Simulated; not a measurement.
## Run report: CH$_{5}$BFSi (charge +1), single-point calculation

System: CH$_{5}$BFSi, charge +1.
Method: RKS wB97M-V/def2-TZVPP.

The geometry comes from this level: PBE0-D4/def2-TZVP.

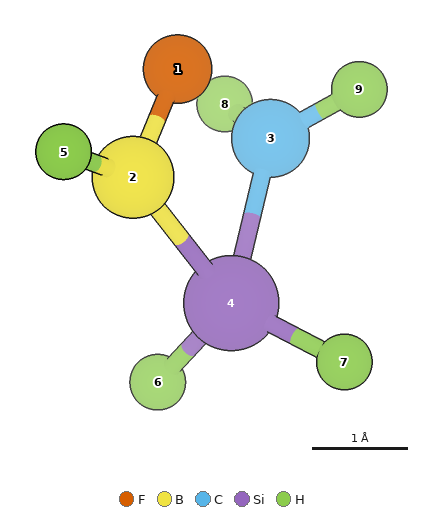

**Figure 1.** The structure (ball-and-stick view, seen at a tilt; atoms are numbered from 1 in the order of the input). Bond lengths as drawn: B–F 1.44 Å, B–H 1.18 Å, B–Si 2.02 Å, C–H 1.09 Å, C–Si 1.94 Å and H–Si 1.48 Å.

The input:
```yaml
crystal:
  periodic: [false, false, false]
  atoms:
    - {symbol: F, position_ang: [-0.815386, 0.536229, -1.008215]}
    - {symbol: B, position_ang: [-0.283896, 1.428376, -0.009765]}
    - {symbol: C, position_ang: [-0.184533, -0.928527, -0.516069]}
    - {symbol: Si, position_ang: [0.693705, -0.046752, 0.969195]}
    - {symbol: H, position_ang: [-0.600990, 2.557389, -0.148665]}
    - {symbol: H, position_ang: [0.134421, -0.480640, 2.263583]}
    - {symbol: H, position_ang: [2.162001, -0.087739, 0.831562]}
    - {symbol: H, position_ang: [-1.110848, -1.486386, -0.389395]}
    - {symbol: H, position_ang: [0.352277, -1.203400, -1.422518]}
basis:
  gaussian: {orbitals: def2-TZVPP}
total_charge: 1
hamiltonian: {xc: {name: wB97M-V}}
```

Launch command:
```bash
dft run in.yaml --threads 2 --pin off --events-out ev --progress --plain --max-ram 4352MiB
```

Output:
```
Functional definition: wB97M-V
  name "wB97M-V"
  cite "Mardirossian & Head-Gordon, J. Chem. Phys. 144, 214110 (2016) doi:10.1063/1.4952647"
  cite "Becke, J. Chem. Phys. 107, 8554 (1997) doi:10.1063/1.475007"
  cite "Vydrov & Van Voorhis, J. Chem. Phys. 133, 244103 (2010) doi:10.1063/1.3521275"
  # Of w^i u^j: cxij and so on, Table III.
  parameter omega = 0.3/bohr
  parameter cx = 0.15
  parameter cx01 = 1.007
  parameter cx10 = 0.259
  parameter css00 = 0.443
  parameter css04 = -1.437
  parameter css10 = -4.535
  parameter css20 = -3.390
  parameter css43 = 4.278
  parameter cos00 = 1.000
  parameter cos10 = 1.358
  parameter cos20 = 2.924
  parameter cos21 = -8.812
  parameter cos60 = -1.390
  parameter cos61 = 9.142
  parameter b = 6.0
  parameter c = 0.01
  gx(w, u) = 1 - cx + cx01*u + cx10*w
  gss(w, u) = css00 + css04*u^4 + css10*w + css20*w^2 + css43*w^4*u^3
  gos(w, u) = cos00 + cos10*w + (cos20 + cos21*u)*w^2 + (cos60 + cos61*u)*w^6
  exchange = spin_sum(e_x_unif_sr(omega)*gx(b97_w, b97_u_x)) + cx*exact_x_sr(omega) + exact_x_lr(omega)
  correlation = spin_sum(e_c_pw_mod_same_spin*gss(b97_w, b97_u_same))
      + integral(e_c_pw_mod_opposite_spin*gos(b97_w_opposite, b97_u_opposite)) + vv10(b, c)
1091 factors; their error is unknown
269 factors; integrals over basis functions are off by at most 1.1e-5 eV
mean field evaluation 1: about -12374.0293 eV, gradient 5.6e1 eV
mean field evaluation 2: about -12372.7028 eV, gradient 6.9e1 eV
mean field evaluation 4: about -12379.3300 eV, gradient 2.5e0 eV
mean field evaluation 8: about -12379.3578 eV, gradient 5.2e-2 eV
mean field evaluation 16: about -12379.3528 eV, gradient 5.5e-5 eV
mean field -12379.35278380 eV, -454.9328237780 hartree, gradient 5.5e-5 eV, S^2 0.000000; 0 other end points of the search recorded, 0 dependent functions left out
reference -12379.35283557 eV, -454.9328256804 hartree; 19, 19 occupied and 186, 186 virtual orbitals, 1091 factors
Total energy: -12379.35283557 eV, -454.9328256804 hartree
```

Key numbers:

| quantity | value |
| --- | --- |
| outcome | converged |
| total energy | −12379.3528 eV |
| SCF solution under orbital rotations | stable |
| hardware | 2 threads of Intel Xeon, 31 GiB of memory available, shared host |
| wall time | 6.5 s (CPU time 12 s) |
| peak memory | 0.44 GiB |
